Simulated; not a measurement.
**CH$_{3}$ClOSn: molecular dynamics (part 1 of 2)**

- system: CH$_{3}$ClOSn
- method: RKS BLYP-d4/def2-SVP

The geometry comes from this level: PBE0-D4/def2-TZVP. Figures and captions count atoms from 1; the log counts them from 0 in places.

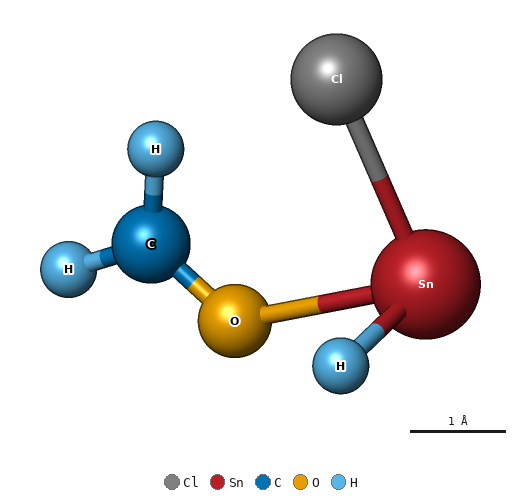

Figure 1. The starting structure (ball-and-stick view, seen at a tilt). Sticks mark near contacts. Bond lengths as drawn: Cl–Sn 2.43 Å, C–H 1.10 Å, C–O 1.21 Å, H–Sn 1.78 Å and O–Sn 2.40 Å.

**Key numbers**

```csv
quantity,value
outcome,finished
mean temperature over the second half,475 K
trajectory,"20 steps, 10 fs"
ensemble,nvt_langevin
temperature in the input,700 K
time step,0.5 fs
potential energy (last step),−21479.1133 eV
mean-field energy (last step),−21478.7418 eV
dispersion energy (last step),−0.3715 eV
SCF solution under orbital rotations (last step),stable
largest force (length of the vector) (last step),2.684 eV/Å
dipole moment (last step),3.48 D
hardware,"2 threads of Arm Neoverse V1, 23 GiB of memory available, shared host"
wall time,30 s (CPU time 58 s)
peak memory,0.12 GiB
```

**Notes**

So short a trajectory is not equilibrated. The logged temperature at the start can lie below the typed one, since it is counted over all degrees of freedom. The temperature stays far from the 700 K of the thermostat over the second half: the run isn't equilibrated.

**Input**
```yaml
crystal:
  periodic: [false, false, false]
  atoms:
    - {symbol: Cl, position_ang: [1.113898, -1.605602, -1.230749]}
    - {symbol: Sn, position_ang: [-1.037907, -1.738808, -0.112600]}
    - {symbol: C, position_ang: [0.092721, 1.306769, -0.061217]}
    - {symbol: O, position_ang: [-0.800777, 0.601689, 0.348905]}
    - {symbol: H, position_ang: [-0.305452, -1.904095, 1.497992]}
    - {symbol: H, position_ang: [0.909191, 0.892353, -0.670892]}
    - {symbol: H, position_ang: [0.089624, 2.379494, 0.182862]}
basis:
  gaussian: {orbitals: def2-SVP}
hamiltonian: {xc: {name: BLYP}, dispersion: d4}
md: {timestep: 0.5 fs, n_steps: 20, ensemble: nvt_langevin, temperature: 700, initial_velocities: maxwell_boltzmann, friction: 0.01, seed: 407}
```

Command:
```bash
dft run in.yaml --threads 2 --pin off --events-out ev --progress --plain --max-ram 4352MiB
```

**The program's output**
```
Functional definition: BLYP
  name "BLYP"
  cite "Becke, Phys. Rev. A 38, 3098 (1988) doi:10.1103/PhysRevA.38.3098"
  cite "Lee, Yang & Parr, Phys. Rev. B 37, 785 (1988) doi:10.1103/PhysRevB.37.785"
  parameter beta = 0.0042
  parameter a = 0.04918
  parameter b = 0.132
  parameter c = 0.2533
  parameter d = 0.349
  exchange = b88_x(beta = beta)
  correlation = lyp_c(a = a, b = b, c = c, d = d)
961 factors; their error is unknown
mean field evaluation 1: about -21475.1216 eV, gradient 4.1e1 eV
mean field evaluation 2: about -21459.9064 eV, gradient 9.4e1 eV
mean field evaluation 4: about -21478.7817 eV, gradient 7.3e0 eV
mean field evaluation 8: about -21478.9352 eV, gradient 2.1e-1 eV
mean field evaluation 16: about -21478.9036 eV, gradient 1.1e-4 eV
mean field -21478.90359907 eV, -789.3351483420 hartree, gradient 3.2e-5 eV, S^2 0.000000; 0 other end points of the search recorded, 0 dependent functions left out
the calculation of the forces begins
reference -21478.90390731 eV, -789.3351596696 hartree; 28, 28 occupied and 59, 59 virtual orbitals, 961 factors
md step     0: t =     0.00 fs  T =   600.0 K  F+E_penalty+E_count = -21479.28464347 eV  E_kin = 0.542892 eV  (27 SCF iters)
these checks for a lower state are left out or cut short: starts, cluster_reference, orbital_swaps, neighbouring_geometries, increment
961 factors; their error is unknown
mean field -21478.90302978 eV, -789.3351274210 hartree, gradient 9.3e-6 eV, S^2 0.000000; 0 other end points of the search recorded, 0 dependent functions left out
[... from here on the field's lines of each further geometry are left out, up to the last ...]
md step     1: t =     0.50 fs  T =   609.2 K  F+E_penalty+E_count = -21479.28399664 eV  E_kin = 0.551236 eV  (30 SCF iters, 3 dispersion substeps)
md step     2: t =     1.00 fs  T =   564.6 K  F+E_penalty+E_count = -21479.27587215 eV  E_kin = 0.510848 eV  (30 SCF iters, 3 dispersion substeps)
md step     3: t =     1.50 fs  T =   560.7 K  F+E_penalty+E_count = -21479.26478424 eV  E_kin = 0.507366 eV  (30 SCF iters, 3 dispersion substeps)
md step     4: t =     2.00 fs  T =   559.4 K  F+E_penalty+E_count = -21479.25248896 eV  E_kin = 0.506168 eV  (30 SCF iters, 3 dispersion substeps)
md step     5: t =     2.50 fs  T =   496.4 K  F+E_penalty+E_count = -21479.23919737 eV  E_kin = 0.449173 eV  (30 SCF iters, 3 dispersion substeps)
md step     6: t =     3.00 fs  T =   557.9 K  F+E_penalty+E_count = -21479.22590822 eV  E_kin = 0.504784 eV  (31 SCF iters, 3 dispersion substeps)
md step     7: t =     3.50 fs  T =   545.7 K  F+E_penalty+E_count = -21479.21419718 eV  E_kin = 0.493764 eV  (30 SCF iters, 3 dispersion substeps)
md step     8: t =     4.00 fs  T =   566.5 K  F+E_penalty+E_count = -21479.20888091 eV  E_kin = 0.512545 eV  (30 SCF iters, 3 dispersion substeps)
md step     9: t =     4.50 fs  T =   571.5 K  F+E_penalty+E_count = -21479.20755032 eV  E_kin = 0.517109 eV  (30 SCF iters, 3 dispersion substeps)
md step    10: t =     5.00 fs  T =   546.2 K  F+E_penalty+E_count = -21479.20737838 eV  E_kin = 0.494205 eV  (30 SCF iters, 3 dispersion substeps)
md step    11: t =     5.50 fs  T =   528.8 K  F+E_penalty+E_count = -21479.20684580 eV  E_kin = 0.478467 eV  (31 SCF iters, 3 dispersion substeps)
md step    12: t =     6.00 fs  T =   521.7 K  F+E_penalty+E_count = -21479.20203347 eV  E_kin = 0.472016 eV  (31 SCF iters, 3 dispersion substeps)
md step    13: t =     6.50 fs  T =   483.7 K  F+E_penalty+E_count = -21479.19004917 eV  E_kin = 0.437689 eV  (30 SCF iters, 3 dispersion substeps)
md step    14: t =     7.00 fs  T =   476.5 K  F+E_penalty+E_count = -21479.17390530 eV  E_kin = 0.431105 eV  (31 SCF iters, 3 dispersion substeps)
md step    15: t =     7.50 fs  T =   476.8 K  F+E_penalty+E_count = -21479.15712950 eV  E_kin = 0.431455 eV  (31 SCF iters, 3 dispersion substeps)
md step    16: t =     8.00 fs  T =   488.0 K  F+E_penalty+E_count = -21479.14200957 eV  E_kin = 0.441545 eV  (31 SCF iters, 3 dispersion substeps)
md step    17: t =     8.50 fs  T =   460.9 K  F+E_penalty+E_count = -21479.13045356 eV  E_kin = 0.417037 eV  (29 SCF iters, 3 dispersion substeps)
md step    18: t =     9.00 fs  T =   444.9 K  F+E_penalty+E_count = -21479.12072415 eV  E_kin = 0.402592 eV  (30 SCF iters, 3 dispersion substeps)
md step    19: t =     9.50 fs  T =   397.2 K  F+E_penalty+E_count = -21479.11315424 eV  E_kin = 0.359409 eV  (30 SCF iters, 3 dispersion substeps)
the calculation of the forces begins
reference -21478.74176915 eV, -789.3292012022 hartree; 28, 28 occupied and 59, 59 virtual orbitals, 961 factors
961 factors; their error is unknown
mean field evaluation 192: about -21478.7414 eV, gradient 5.5e-2 eV
mean field -21478.74145595 eV, -789.3291896923 hartree, gradient 2.4e-5 eV, S^2 0.000000; 1 other end points of the search recorded, 0 dependent functions left out
the calculation of the forces begins
reference -21478.74176915 eV, -789.3292012022 hartree; 28, 28 occupied and 59, 59 virtual orbitals, 961 factors
md step    20: t =    10.00 fs  T =   399.9 K  F+E_penalty+E_count = -21479.11296218 eV  E_kin = 0.361823 eV  (30 SCF iters, 3 dispersion substeps)
```

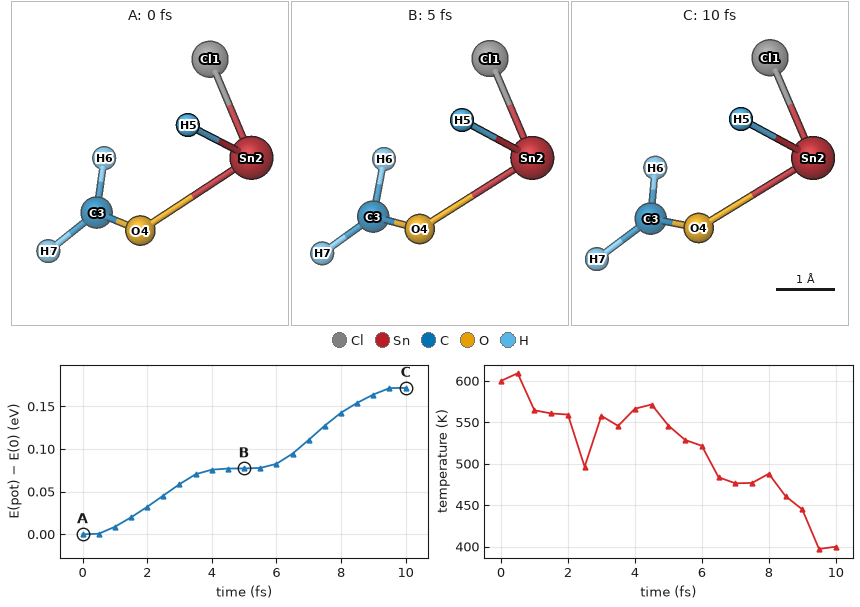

Figure 2. Frames of the molecular dynamics (ball-and-stick, seen at a tilt) above the curves, on which the letters mark them. The trajectory kept here has 21 frames over 10 fs. The temperature starts at 600 K, ranges from 397 to 609 K and averages 475 K over the second half. The potential energy ends 0.172 eV above its first value. After an unweighted best fit of the last frame on the first, the root-mean-square displacement is 0.12 Å.

```
Total energy: -21479.11327538 eV, -789.3428538043 hartree
Atom 0 at     1.120700    -1.642605    -1.247429 Å, force     0.143421     0.023370    -0.332174 eV/Å
Atom 1 at    -1.056052    -1.756468    -0.098530 Å, force     0.395892     0.084830     0.331313 eV/Å
Atom 2 at     0.095016     1.466225    -0.107785 Å, force    -1.408036    -0.413954     1.425157 eV/Å
Atom 3 at    -0.728620     0.610686     0.323458 Å, force     1.183371     2.347432    -0.542323 eV/Å
Atom 4 at    -0.109294    -1.822697     1.481146 Å, force    -0.374242    -0.062281    -0.049984 eV/Å
Atom 5 at     0.903190     1.145856    -0.765424 Å, force     0.575649    -0.304476    -0.634167 eV/Å
Atom 6 at     0.117528     2.610413     0.201241 Å, force    -0.516054    -1.674921    -0.197822 eV/Å
Dipole moment:    -0.281884     0.663442     0.066632 e Å
```

**Trajectory as extended XYZ (Å, eV, eV/Å), 21 frames, from step=0 to step=20**
```
7
Properties=species:S:1:pos:R:3:forces:R:3 step=0 time_fs=0.0 energy=-21479.28464 temperature=600.0
Cl    1.1139   -1.6056   -1.2307    0.5863   0.0219  -0.3483
Sn   -1.0379   -1.7388   -0.1126   -0.7443  -0.2717  -0.1358
C     0.0927    1.3068   -0.0612    0.7621   0.6243  -0.3742
O    -0.8008    0.6017    0.3489   -1.2540  -0.7838   0.6744
H    -0.3055   -1.9041    1.4980    0.1254  -0.0321   0.4141
H     0.9092    0.8924   -0.6709    0.4830  -0.1907  -0.3438
H     0.0896    2.3795    0.1829    0.0414   0.6321   0.1136
7
Properties=species:S:1:pos:R:3:forces:R:3 step=1 time_fs=0.5 energy=-21479.28400 temperature=609.2
Cl    1.1143   -1.6071   -1.2318    0.5620   0.0214  -0.3508
Sn   -1.0386   -1.7395   -0.1117   -0.6688  -0.2610  -0.0794
C     0.0901    1.3165   -0.0619    1.2235   0.1125  -0.7756
O    -0.7952    0.6024    0.3459   -1.4025  -0.7430   0.7733
H    -0.2910   -1.8998    1.4990    0.0865  -0.0300   0.3609
H     0.9110    0.8868   -0.6808    0.2035   0.0528  -0.1183
H     0.0939    2.3831    0.1776   -0.0042   0.8474   0.1899
7
Properties=species:S:1:pos:R:3:forces:R:3 step=2 time_fs=1.0 energy=-21479.27587 temperature=564.6
Cl    1.1146   -1.6088   -1.2327    0.5397   0.0217  -0.3542
Sn   -1.0392   -1.7403   -0.1109   -0.5856  -0.2519  -0.0025
C     0.0878    1.3262   -0.0626    1.6081  -0.3733  -1.1164
O    -0.7899    0.6028    0.3432   -1.5022  -0.6660   0.8466
H    -0.2756   -1.8954    1.5019    0.0374  -0.0267   0.2888
H     0.9134    0.8801   -0.6902   -0.0547   0.2987   0.0924
H     0.0978    2.3884    0.1742   -0.0428   0.9975   0.2453
7
Properties=species:S:1:pos:R:3:forces:R:3 step=3 time_fs=1.5 energy=-21479.26478 temperature=560.7
Cl    1.1150   -1.6106   -1.2339    0.5157   0.0232  -0.3566
Sn   -1.0399   -1.7409   -0.1101   -0.4971  -0.2424   0.0812
C     0.0859    1.3358   -0.0637    1.8373  -0.7728  -1.3440
O    -0.7853    0.6029    0.3406   -1.5281  -0.5352   0.8872
H    -0.2598   -1.8907    1.5058   -0.0167  -0.0229   0.2090
H     0.9132    0.8745   -0.6995   -0.2326   0.5073   0.2466
H     0.1025    2.3962    0.1726   -0.0784   1.0428   0.2765
7
Properties=species:S:1:pos:R:3:forces:R:3 step=4 time_fs=2.0 energy=-21479.25249 temperature=559.4
Cl    1.1154   -1.6126   -1.2351    0.4906   0.0253  -0.3587
Sn   -1.0407   -1.7416   -0.1093   -0.4042  -0.2304   0.1675
C     0.0845    1.3456   -0.0652    1.9349  -1.1601  -1.4802
O    -0.7815    0.6028    0.3383   -1.4559  -0.3338   0.8789
H    -0.2435   -1.8857    1.5103   -0.0742  -0.0194   0.1263
H     0.9127    0.8716   -0.7089   -0.3726   0.6794   0.3680
H     0.1086    2.4052    0.1724   -0.1187   1.0391   0.2982
```
